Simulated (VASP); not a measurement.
# How the atoms sit in Re₂C

Re₂C in the hexagonal space group P6₃/mmc, a = 2.847 Å and c = 9.853 Å. This is the relaxed structure, by r²SCAN with rVV10 dispersion in VASP.

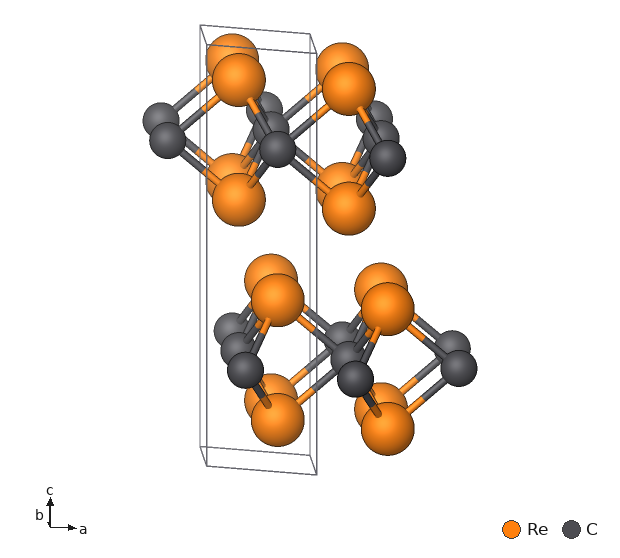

Thin lines mark the conventional cell. Atoms beyond the cell are drawn where they complete the neighbours of those inside.

## Exercises

1. How many C atoms surround each Re, and how far away?
2. And seen from C: to which atoms is it bound?
3. Which formula do these two numbers give?

## Answers

1. Three C, 2.16 Å away.
2. To six Re.
3. Each Re has 3 bonds to C and each C has 6 to Re, so there are 3/6 C for each Re: Re₂C.

Run time: 9.1 min on 4 MPI ranks of Intel Xeon Platinum 8259CL at 2.50GHz (Skylake/Cascade Lake), shared host (VASP, cell relaxation, r2SCAN+rVV10, Re2C, 6 atoms, k-mesh 9×9×3, cutoff 560 eV).
